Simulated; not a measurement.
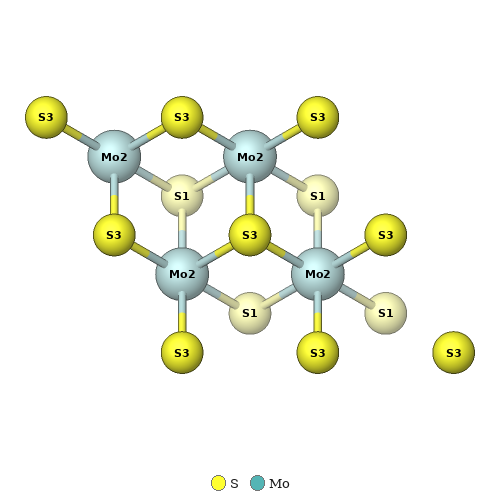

The system is F on a two-dimensional sheet of MoS₂ (1T type) (3 atoms of substrate and one adsorbate in a 1 × 1 cell); the picture shows it without the atoms that are moved over the map. F is moved over the surface cell; relaxed at each place: the height of the adsorbate's atoms; substrate rigid; the origin of the map has the adsorbate above S3. Places are given modulo a cell vector. The map is drawn in real space over the plane of the surface. Grid: 6 × 6 points; 10 points were computed and 26 follow by symmetry. All energies are given in eV relative to the lowest grid point. The magnetic moment jumps between some neighbouring points. With one adsorbate in each 1 × 1 cell, its nearest image is 3.1 Å away, so neighbouring adsorbates interact. Method: DFT PBE+D3(BJ), scalar-relativistic, plane waves, PAW. Settings: cutoff 420 eV, k-mesh 9×9×1, gaussian smearing 0.1 eV, spin-polarised.

Range: position of F4 along the first surface vector from 0.000 to 0.833; position of F4 along the second surface vector from 0.000 to 0.833.

### What landscape does the calculation give?

The lowest grid point is at (2/6, 1/6) of the cell vectors [nearest 1 S at 1.74 Å]. The same energy is found at (5/6, 1/6) of the cell vectors [nearest 1 S at 1.74 Å]; (5/6, 4/6) of the cell vectors [nearest 1 S at 1.74 Å]. The highest grid point, a threefold hollow over a second-layer Mo atom, (2/6, 4/6) of the cell vectors, lies 0.806 eV above the lowest. At the lowest point the adsorbate has 1 S at 1.74 Å as nearest neighbours, at the highest 3 S at 2.39 Å. Its relaxed height above the top atom is 1.48 Å at the lowest and 1.57 Å at the highest point.

| second ↓, first → | 0/6 | 1/6 | 2/6 | 3/6 | 4/6 | 5/6 |
| --- | --- | --- | --- | --- | --- | --- |
| 5/6 | 0.026 | 0.097 | 0.536 | 0.536 | 0.097 | 0.026 |
| 4/6 | 0.133 | 0.536 | 0.806 | 0.536 | 0.133 | 0.000 |
| 3/6 | 0.517 | 0.536 | 0.536 | 0.517 | 0.351 | 0.351 |
| 2/6 | 0.133 | 0.097 | 0.133 | 0.351 | 0.520 | 0.351 |
| 1/6 | 0.026 | 0.026 | 0.000 | 0.351 | 0.351 | 0.000 |
| 0/6 | 0.090 | 0.026 | 0.133 | 0.517 | 0.133 | 0.026 |

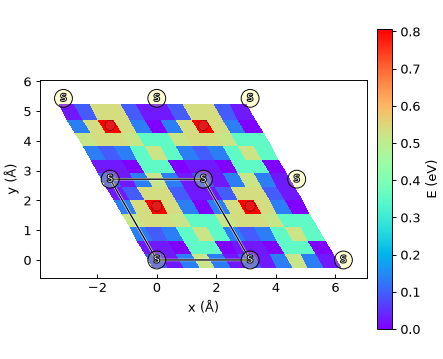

The picture shows one coloured cell a grid point, labelled circles for the atoms of the top layer and small ones for the second layer, the outline of one cell of the 2 × 2 shown.

Each point was launched as `dft run input.yaml --threads 1 --pin off --max-ram 3072MiB --backend cpu --events-out ev --progress --plain --runs-dir out`. Time for the 10 points that were run: 37 min on 1 thread of Arm Neoverse N1 (shared host).

PAW datasets: the set soft_1.
